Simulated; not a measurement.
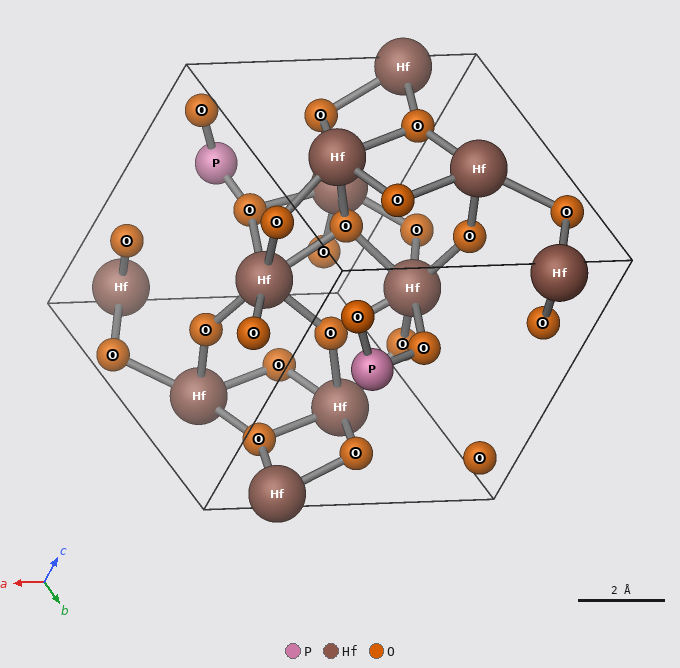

The input geometry (ball-and-stick view of the cell of the calculation, seen at an oblique angle).

# Run report: Hf$_{7}$PO$_{16}$ (charge +1), geometry relaxation (part 1 of 3)

Hf$_{7}$PO$_{16}$ (defect cell, 24 atoms in the cell, total charge +1), computed with DFT PBE, scalar-relativistic, plane waves, PAW, no spin polarisation.

The structure derives from a Materials Project entry. It belongs to a series of runs on one base structure; here: P_Hf, charge +1, atoms relaxed at the host's cell.

## What the program printed
```
Engine: dft, aarch64-unknown-linux-gnu
Pseudopotentials: kind: paw
Pseudopotential: P, paw, valence charge 5, recommended cutoff 420 eV (normal), P.paw
Pseudopotential: Hf, paw, valence charge 26, recommended cutoff 420 eV (normal), Hf.paw
Pseudopotential: O, paw, valence charge 6, recommended cutoff 420 eV (normal), O.paw
Functional definition: PBE
  parameter kappa = 0.804
  parameter beta = 0.06672455060314922
  exchange = pbe_x(kappa = kappa, mu = beta*pi^2/3)
  correlation = pbe_c(beta = beta)
Crystal: 24 atoms, lattice volume = 283.840 Å³
Basis set: ecut = 420 eV, 5549 PW (Γ), exchange–correlation on 96×100×100 points (8 copies of the dense FFT grid, shifted against one another)
Bands: 170, of which v1, the nominal top of the filled ones, is band 141 counted from 1 (140 counted from 0)
Symmetry: 1 space group operations
Space group: P1 (ITA 1), of the structure as read, at distance tolerance 6.6e-5 Å
k-points: 4 of 8 (time reversal used)
Non-local potential: P, projectors of the file, l = 0: 2, l = 1: 2, l = 2: 2
Non-local potential: Hf, projectors of the file, l = 0: 3, l = 1: 2, l = 2: 2, l = 3: 3
Non-local potential: O, projectors of the file, l = 0: 2, l = 1: 2, l = 2: 1
PAW form: soft (Blöchl's): semilocal exchange-correlation on the pseudo side does not see the compensation charge
PAW one-centre angular grid: P, 110 points (default); XC on 64 Gauss nodes
PAW one-centre angular grid: Hf, 590 points (default); XC on 64 Gauss nodes
PAW one-centre angular grid: O, 110 points (default); XC on 64 Gauss nodes
Initial density: superposition of atomic densities (neutral atoms scaled as one to the charged cell's electrons: chi_scale 0, normalization atom), corrected by the library's trained network
Initial wavefunctions: pseudopotential atomic-orbital guess
Functional: x = pbe(κ = 0.804, μ = 0.2195149727645171), c = pbe(β = 0.06672455060314922)
SCF iter   1: F=—  HF=-119936.024022 eV  |F-HF|=—  |Δ(HF+E_count)|=         —  Δρ=3.13e-2  dr2=6.14e0  ethr=1.77e-3  ⟨swp⟩=6.0  Hψ=2395  notcnv=0  defer=80
preconditioner: auto → Resta (q_TF=auto, 2.725 Å⁻¹)  ε∞=5.0  [insulator: Δε(μ)=2.130 eV  Ē_g=17.963 eV  σ=0.020 eV  W_gap=1.00  n_scr=100 (ndim 8)  ℏωp=36.1 eV  f_vac=0.083  D(μ)=0.00/eV (n_scr^D=0)  ε∞_Penn≈5.0]
SCF iter   2: F=—  HF=-119934.470315 eV  |F-HF|=—  |Δ(HF+E_count)|=    1.55e0  Δρ=1.41e-2  dr2=1.24e0  ethr=1.77e-3  ⟨swp⟩=3.0  Hψ=1002  notcnv=0  defer=94
SCF iter   3: F=—  HF=-119934.118892 eV  |F-HF|=—  |Δ(HF+E_count)|=   3.51e-1  Δρ=4.87e-3  dr2=7.29e-2  ethr=4.39e-4  ⟨swp⟩=3.0  Hψ=1210  notcnv=0  defer=94
SCF iter   4: F=—  HF=-119934.082908 eV  |F-HF|=—  |Δ(HF+E_count)|=   3.60e-2  Δρ=2.74e-3  dr2=1.90e-2  ethr=2.58e-5  ⟨swp⟩=2.8  Hψ=1185  notcnv=0  defer=94
SCF iter   5: F=—  HF=-119934.083596 eV  |F-HF|=—  |Δ(HF+E_count)|=   6.88e-4  Δρ=1.50e-3  dr2=6.41e-3  ethr=6.75e-6  ⟨swp⟩=2.2  Hψ=1218  notcnv=0  defer=94
SCF iter   6: F=—  HF=-119934.082488 eV  |F-HF|=—  |Δ(HF+E_count)|=   1.11e-3  Δρ=7.19e-4  dr2=1.87e-3  ethr=2.27e-6  ⟨swp⟩=2.0  Hψ=1096  notcnv=0  defer=94
SCF iter   7: F=—  HF=-119934.082424 eV  |F-HF|=—  |Δ(HF+E_count)|=   6.40e-5  Δρ=5.58e-4  dr2=9.95e-4  ethr=6.64e-7  ⟨swp⟩=2.0  Hψ=1007  notcnv=0  defer=94
SCF iter   8: F=—  HF=-119934.082335 eV  |F-HF|=—  |Δ(HF+E_count)|=   8.96e-5  Δρ=2.01e-4  dr2=1.31e-4  ethr=3.53e-7  ⟨swp⟩=2.0  Hψ=995  notcnv=0  defer=94
SCF iter   9: F=—  HF=-119934.082346 eV  |F-HF|=—  |Δ(HF+E_count)|=   1.16e-5  Δρ=1.16e-4  dr2=5.62e-5  ethr=4.65e-8  ⟨swp⟩=2.0  Hψ=1150  notcnv=0  defer=94
SCF iter  10: F=-119934.082338 eV  HF=-119934.082342 eV  |F-HF|=4.09e-6  |Δ(HF+E_count)|=   3.90e-6  Δρ=4.59e-5  dr2=5.98e-6  ethr=7.98e-9  ⟨swp⟩=18.2  Hψ=7089  notcnv=0
SCF 1 converged in 10 iterations: F = -119934.082338 eV  dr2 = 5.98e-6
  greatest PAW one-centre occupation: 0.999 electrons in one spin orbital (limit 2), on the Hf atom at site 1 (counted from 0), in its partial waves of l = 0
relax step   1: F+E_penalty+E_count = -119934.08233818 eV  Δ(F+E_penalty+E_count) = +0.000e0 eV  max|allowed force component| = 1.533e0 eV/Å  Δτ_max = 0.0000 Å  (10 SCF iters, dr2 threshold 2.25e-5 eV, accepted)
Initial density: handed on by an earlier stage of this run
Initial wavefunctions: those handed on with the density
iter 1 solved again at ethr=9.00e-5 eV; its pass at ethr=3.10e-3 eV (dr2=2.54e-1 eV) is discarded
SCF iter   1: F=—  HF=-119934.472136 eV  |F-HF|=—  |Δ(HF+E_count)|=         —  Δρ=1.19e-2  dr2=2.50e-1  ethr=9.00e-5  ⟨swp⟩=2.0  Hψ=2227  notcnv=0  defer=89
preconditioner: auto → Resta (q_TF=auto, 2.725 Å⁻¹)  ε∞=5.2  [insulator: Δε(μ)=1.178 eV  Ē_g=17.669 eV  σ=0.020 eV  W_gap=1.00  n_scr=100 (ndim 8)  ℏωp=36.1 eV  f_vac=0.086  D(μ)=0.00/eV (n_scr^D=0)  ε∞_Penn≈5.2]
SCF iter   2: F=—  HF=-119934.435040 eV  |F-HF|=—  |Δ(HF+E_count)|=   3.71e-2  Δρ=6.24e-3  dr2=5.62e-2  ethr=8.85e-5  ⟨swp⟩=3.0  Hψ=1096  notcnv=0  defer=89
SCF iter   3: F=—  HF=-119934.429384 eV  |F-HF|=—  |Δ(HF+E_count)|=   5.66e-3  Δρ=3.16e-3  dr2=2.11e-2  ethr=1.99e-5  ⟨swp⟩=2.0  Hψ=1098  notcnv=0  defer=89
SCF iter   4: F=—  HF=-119934.427528 eV  |F-HF|=—  |Δ(HF+E_count)|=   1.86e-3  Δρ=7.76e-4  dr2=1.55e-3  ethr=7.48e-6  ⟨swp⟩=2.5  Hψ=1052  notcnv=0  defer=89
SCF iter   5: F=—  HF=-119934.427581 eV  |F-HF|=—  |Δ(HF+E_count)|=   5.23e-5  Δρ=4.47e-4  dr2=4.97e-4  ethr=5.49e-7  ⟨swp⟩=2.0  Hψ=1043  notcnv=0  defer=89
SCF iter   6: F=—  HF=-119934.427537 eV  |F-HF|=—  |Δ(HF+E_count)|=   4.42e-5  Δρ=1.32e-4  dr2=4.24e-5  ethr=3.55e-8  ⟨swp⟩=19.5  Hψ=8380  notcnv=0
SCF iter   7: F=-119934.427548 eV  HF=-119934.427555 eV  |F-HF|=7.36e-6  |Δ(HF+E_count)|=   1.88e-5  Δρ=7.63e-5  dr2=1.43e-5  ethr=1.50e-8  ⟨swp⟩=13.0  Hψ=6742  notcnv=0
SCF 2 converged in 7 iterations: F = -119934.427548 eV  dr2 = 1.43e-5
[... from here on the iterations of each SCF are left out, up to the last one ...]
relax step   2: F+E_penalty+E_count = -119934.42754806 eV  Δ(F+E_penalty+E_count) = -3.452e-1 eV  max|allowed force component| = 8.920e-1 eV/Å  Δτ_max = 0.1626 Å  (7 SCF iters, dr2 threshold 1.00e-4 eV, accepted)
preconditioner: auto → Resta (q_TF=auto, 2.725 Å⁻¹)  ε∞=5.2  [insulator: Δε(μ)=2.072 eV  Ē_g=17.687 eV  σ=0.020 eV  W_gap=1.00  n_scr=100 (ndim 8)  ℏωp=36.1 eV  f_vac=0.087  D(μ)=0.00/eV (n_scr^D=0)  ε∞_Penn≈5.2]
SCF 3 converged in 7 iterations: F = -119934.723223 eV  dr2 = 1.72e-5
relax step   3: F+E_penalty+E_count = -119934.72322292 eV  Δ(F+E_penalty+E_count) = -2.957e-1 eV  max|allowed force component| = 9.387e-1 eV/Å  Δτ_max = 0.1951 Å  (7 SCF iters, dr2 threshold 4.97e-5 eV, accepted)
preconditioner: auto → Resta (q_TF=auto, 2.725 Å⁻¹)  ε∞=5.2  [insulator: Δε(μ)=2.960 eV  Ē_g=17.700 eV  σ=0.020 eV  W_gap=1.00  n_scr=100 (ndim 8)  ℏωp=36.1 eV  f_vac=0.088  D(μ)=0.00/eV (n_scr^D=0)  ε∞_Penn≈5.2]
SCF 4 converged in 7 iterations: F = -119935.080695 eV  dr2 = 8.86e-6
relax step   4: F+E_penalty+E_count = -119935.08069544 eV  Δ(F+E_penalty+E_count) = -3.575e-1 eV  max|allowed force component| = 1.413e0 eV/Å  Δτ_max = 0.1917 Å  (7 SCF iters, dr2 threshold 1.00e-4 eV, accepted)
preconditioner: auto → Resta (q_TF=auto, 2.725 Å⁻¹)  ε∞=5.1  [insulator: Δε(μ)=3.946 eV  Ē_g=17.752 eV  σ=0.020 eV  W_gap=1.00  n_scr=100 (ndim 8)  ℏωp=36.1 eV  f_vac=0.092  D(μ)=0.00/eV (n_scr^D=0)  ε∞_Penn≈5.1]
SCF 5 converged in 7 iterations: F = -119935.577762 eV  dr2 = 1.14e-5
relax step   5: F+E_penalty+E_count = -119935.57776161 eV  Δ(F+E_penalty+E_count) = -4.971e-1 eV  max|allowed force component| = 1.131e0 eV/Å  Δτ_max = 0.1953 Å  (7 SCF iters, dr2 threshold 1.00e-4 eV, accepted)
preconditioner: auto → Resta (q_TF=auto, 2.725 Å⁻¹)  ε∞=5.1  [insulator: Δε(μ)=4.475 eV  Ē_g=17.849 eV  σ=0.020 eV  W_gap=1.00  n_scr=100 (ndim 8)  ℏωp=36.1 eV  f_vac=0.098  D(μ)=0.00/eV (n_scr^D=0)  ε∞_Penn≈5.1]
SCF 6 converged in 7 iterations: F = -119935.906273 eV  dr2 = 1.42e-5
relax step   6: F+E_penalty+E_count = -119935.90627257 eV  Δ(F+E_penalty+E_count) = -3.285e-1 eV  max|allowed force component| = 3.141e0 eV/Å  Δτ_max = 0.1946 Å  (7 SCF iters, dr2 threshold 1.00e-4 eV, accepted)
preconditioner: auto → Resta (q_TF=auto, 2.725 Å⁻¹)  ε∞=5.1  [insulator: Δε(μ)=4.571 eV  Ē_g=17.859 eV  σ=0.020 eV  W_gap=1.00  n_scr=100 (ndim 8)  ℏωp=36.1 eV  f_vac=0.095  D(μ)=0.00/eV (n_scr^D=0)  ε∞_Penn≈5.1]
SCF 7 converged in 7 iterations: F = -119936.309527 eV  dr2 = 4.70e-6
relax step   7: F+E_penalty+E_count = -119936.30952719 eV  Δ(F+E_penalty+E_count) = -4.033e-1 eV  max|allowed force component| = 4.942e-1 eV/Å  Δτ_max = 0.2000 Å  (7 SCF iters, dr2 threshold 1.00e-4 eV, accepted)
preconditioner: auto → Resta (q_TF=auto, 2.725 Å⁻¹)  ε∞=5.1  [insulator: Δε(μ)=4.531 eV  Ē_g=17.864 eV  σ=0.020 eV  W_gap=1.00  n_scr=100 (ndim 8)  ℏωp=36.1 eV  f_vac=0.095  D(μ)=0.00/eV (n_scr^D=0)  ε∞_Penn≈5.1]
SCF 8 converged in 7 iterations: F = -119936.330108 eV  dr2 = 3.01e-6
relax step   8: F+E_penalty+E_count = -119936.33010774 eV  Δ(F+E_penalty+E_count) = -2.058e-2 eV  max|allowed force component| = 6.068e-1 eV/Å  Δτ_max = 0.1437 Å  (7 SCF iters, dr2 threshold 1.53e-5 eV, accepted)
preconditioner: auto → Resta (q_TF=auto, 2.725 Å⁻¹)  ε∞=5.1  [insulator: Δε(μ)=4.627 eV  Ē_g=17.865 eV  σ=0.020 eV  W_gap=1.00  n_scr=100 (ndim 8)  ℏωp=36.1 eV  f_vac=0.095  D(μ)=0.00/eV (n_scr^D=0)  ε∞_Penn≈5.1]
SCF 9 converged in 6 iterations: F = -119936.389181 eV  dr2 = 1.43e-5
relax step   9: F+E_penalty+E_count = -119936.38918125 eV  Δ(F+E_penalty+E_count) = -5.907e-2 eV  max|allowed force component| = 1.865e-1 eV/Å  Δτ_max = 0.0711 Å  (6 SCF iters, dr2 threshold 2.30e-5 eV, accepted)
preconditioner: auto → Resta (q_TF=auto, 2.725 Å⁻¹)  ε∞=5.1  [insulator: Δε(μ)=4.597 eV  Ē_g=17.854 eV  σ=0.020 eV  W_gap=1.00  n_scr=100 (ndim 8)  ℏωp=36.1 eV  f_vac=0.095  D(μ)=0.00/eV (n_scr^D=0)  ε∞_Penn≈5.1]
SCF 10 converged in 6 iterations: F = -119936.395817 eV  dr2 = 1.78e-6
relax step  10: F+E_penalty+E_count = -119936.39581734 eV  Δ(F+E_penalty+E_count) = -6.636e-3 eV  max|allowed force component| = 4.010e-2 eV/Å  Δτ_max = 0.0320 Å  (6 SCF iters, dr2 threshold 3.29e-6 eV, accepted)
SCF iter   1: F=—  HF=-119936.396304 eV  |F-HF|=—  |Δ(HF+E_count)|=         —  Δρ=5.83e-4  dr2=5.23e-4  ethr=1.92e-6  ⟨swp⟩=2.0  Hψ=1293  notcnv=0  defer=91
preconditioner: auto → Resta (q_TF=auto, 2.725 Å⁻¹)  ε∞=5.1  [insulator: Δε(μ)=4.599 eV  Ē_g=17.852 eV  σ=0.020 eV  W_gap=1.00  n_scr=100 (ndim 8)  ℏωp=36.1 eV  f_vac=0.095  D(μ)=0.00/eV (n_scr^D=0)  ε∞_Penn≈5.1]
SCF iter   2: F=—  HF=-119936.396192 eV  |F-HF|=—  |Δ(HF+E_count)|=   1.12e-4  Δρ=2.92e-4  dr2=1.19e-4  ethr=1.85e-7  ⟨swp⟩=2.0  Hψ=816  notcnv=0  defer=91
SCF iter   3: F=—  HF=-119936.396180 eV  |F-HF|=—  |Δ(HF+E_count)|=   1.20e-5  Δρ=8.83e-5  dr2=1.71e-5  ethr=4.22e-8  ⟨swp⟩=2.0  Hψ=1113  notcnv=0  defer=91
SCF iter   4: F=—  HF=-119936.396119 eV  |F-HF|=—  |Δ(HF+E_count)|=   6.06e-5  Δρ=2.95e-5  dr2=2.50e-6  ethr=6.07e-9  ⟨swp⟩=2.0  Hψ=1149  notcnv=0  defer=91
SCF iter   5: F=—  HF=-119936.396119 eV  |F-HF|=—  |Δ(HF+E_count)|=   5.39e-8  Δρ=1.05e-5  dr2=3.20e-7  ethr=8.88e-10  ⟨swp⟩=2.0  Hψ=949  notcnv=0  defer=91
SCF iter   6: F=-119936.396119 eV  HF=-119936.396119 eV  |F-HF|=3.78e-8  |Δ(HF+E_count)|=   4.47e-8  Δρ=5.21e-6  dr2=8.02e-8  ethr=3.55e-11  ⟨swp⟩=14.0  Hψ=5611  notcnv=0
SCF 11 converged in 6 iterations: F = -119936.396119 eV  dr2 = 8.02e-8
relax step  11: F+E_penalty+E_count = -119936.39611900 eV  Δ(F+E_penalty+E_count) = -3.017e-4 eV  max|allowed force component| = 1.429e-2 eV/Å  Δτ_max = 0.0045 Å  (6 SCF iters, accepted)
```

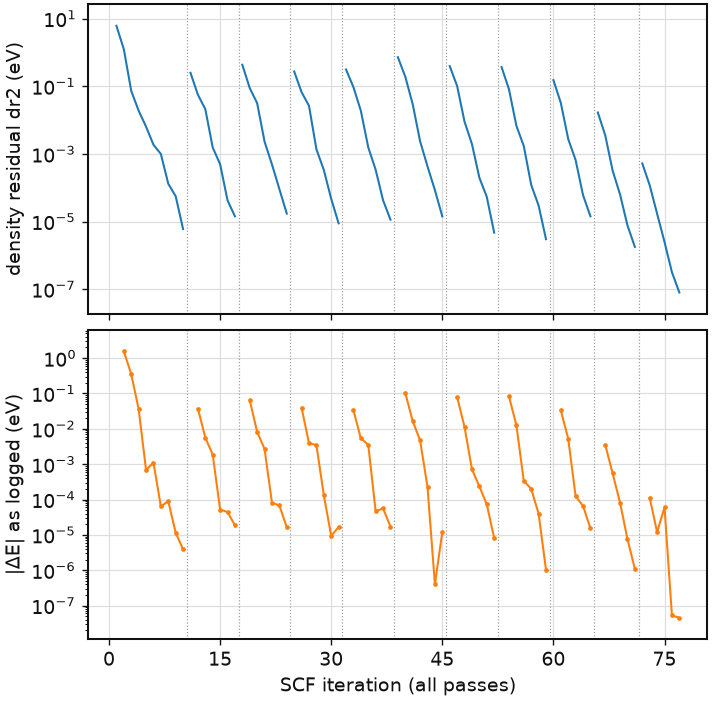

Convergence of the self-consistent field: density residual dr2 and size of the energy change against the SCF iteration. The dotted lines part the SCF passes of the relaxation: geometry steps, rejected trials and re-solves on a re-selected basis. The 11 passes take 6 to 10 iterations each, 77 in all.

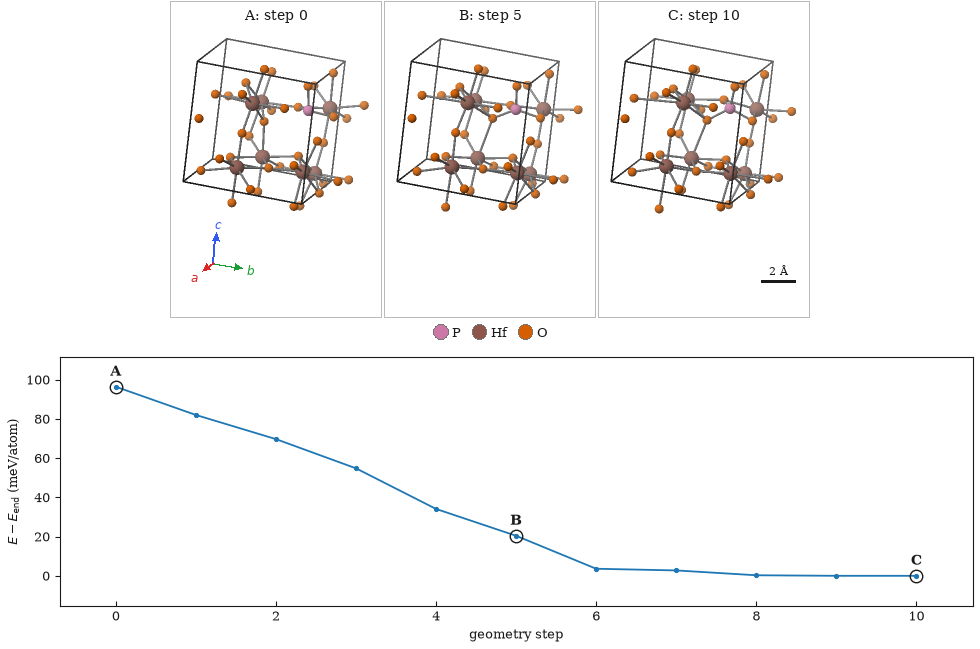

Frames of the relaxation (ball-and-stick view of the cell of the calculation (origin shifted), with bonded neighbours outside it, seen slightly off an axis) above the curves, on which the letters mark them (the first geometry is step 0 here and step 1 in the log).

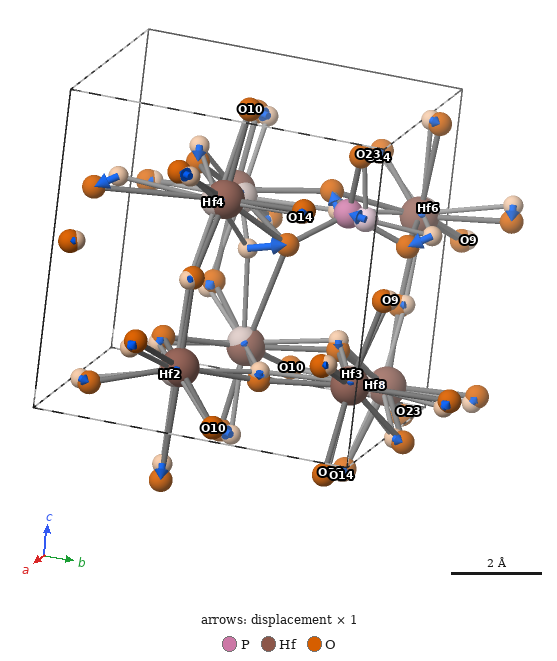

Start (faint) and end (solid) with the displacements as blue arrows, at true length (ball-and-stick view of the cell of the calculation (origin shifted), with bonded neighbours outside it, seen slightly off an axis). Over 10 geometry steps the energy falls by 96.4 meV per atom. The largest force component goes from 1.5 to 0.014 eV/Å. O11 moves most: 0.91 Å. Largest moves by element: O 0.91 Å, P 0.43 Å, Hf 0.26 Å. The lattice vectors keep their values. Distances before and after: P1–O11 2.701 → 1.576 Å, Hf4–O22 2.287 → 2.947 Å, Hf7–O11 2.187 → 2.814 Å, Hf5–O11 2.211 → 2.625 Å. New bonds form: P1–O11 (2.70 → 1.58 Å). Among the angles that change: Hf4–O11–Hf5 136.0° → 114.4°, Hf4–O11–Hf7 113.0° → 94.4°, Hf4–O16–Hf7 105.1° → 122.5°. (Atoms are counted from 1 in the order of the input.)

Run time: the PBE relaxation behind this (24 atoms in its input) took 95 s on 8 threads of Arm Neoverse V1, with a peak memory of 1.3 GiB. Launch command: `dft run input.yaml --threads 8 --pin off --max-ram 16384MiB --backend cpu --events-out ev --progress --plain --runs-dir out`. The machine was shared, and the program was a development build.
